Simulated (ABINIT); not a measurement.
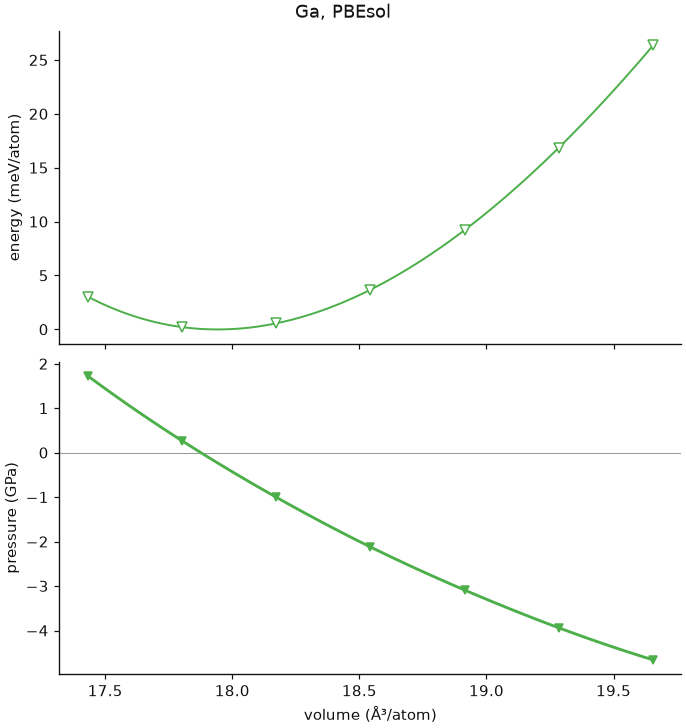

Caption: Energy and pressure against volume for Ga, space group C2/c (No. 15).

A third-order Birch–Murnaghan fit gives V0 = 17.94 Å³/atom, B0 = 63 GPa and B′ = 5.5. The energy is 3.05 meV/atom at volume 17.43 Å³/atom and 26.35 meV/atom at 19.66 Å³/atom; the lowest computed point is at volume 17.80 Å³/atom (0.22 meV/atom), in a single well. The pressure falls from 1.73 GPa at volume 17.43 Å³/atom to −4.66 GPa at 19.66 Å³/atom, and changes sign near 17.88 Å³/atom.

Computed with ABINIT 10.8.3: plane-wave DFT, no spin polarisation; energies at scaled volumes of the given cell, shape and fractions fixed, counted from the fit's minimum, third-order Birch-Murnaghan fit. Level: PBEsol.

- k mesh: 10×10×8
- occupations: Fermi–Dirac
- smearing width: 0.05 eV
- potentials: JTH PAW PBE v2.0
- wave cutoff: 462.6 eV
- program settings: ecut fine grid 925.187 eV

Cell as given: a = 4.257 Å, b = 4.257 Å, c = 3.332 Å, α = 90.66°, β = 90.66°, γ = 142.09°; 2 atoms.

Note: pressures at fixed basis lie under the slope of the energies; shape and atomic fractions are frozen while scaling, which makes layered, chain and framework solids too stiff.

Input of the run:
```
# Datasets: one volume each
ndtset 7
getwfk -1
scalecart1 3*0.9795861087
scalecart2 3*0.9864848297
scalecart3 3*0.9932883884
scalecart4 3*1.0000000000
scalecart5 3*1.0066227096
scalecart6 3*1.0131594038
scalecart7 3*1.0196128224

# Pseudopotentials
pp_dirpath "./"
pseudos "Ga.GGA_PBE-JTH.xml"

# Structure
acell 3*1.0 Angstrom
rprim
     1.3830000000    -4.0265000000     0.0000000000
     1.3830000000     4.0265000000     0.0000000000
    -0.1174474948     0.0000000000     3.3299294416
ntypat 1
znucl 31
natom 2
typat 1 1
xred
     0.1310000000     0.8690000000     0.7500000000
     0.8690000000     0.1310000000     0.2500000000
chkprim 0
chksymtnons 0
tolsym 1.0e-6

# Plane-wave basis
ecut 17.0
pawecutdg 34.0
pawxcdev 0

# k points
kptopt 1
ngkpt 10 10 8
nshiftk 1
shiftk 0.0 0.0 0.0

# Exchange and correlation
ixc -116133

# Bands and occupations
nband 17
occopt 3
tsmear 0.05 eV

# SCF cycle
nstep 100
tolvrs 1.0e-9

# Output
iomode 3
prtwf 1
prtden 0
prteig 0
prtebands 0
enunit 1
```

Command:
```bash
abinit run.abi > log 2>&1
```

The PBEsol equation of state behind this (2 atoms in its input) took 8.5 min of wall time on one thread of Arm Neoverse V2. The host was shared with other jobs.
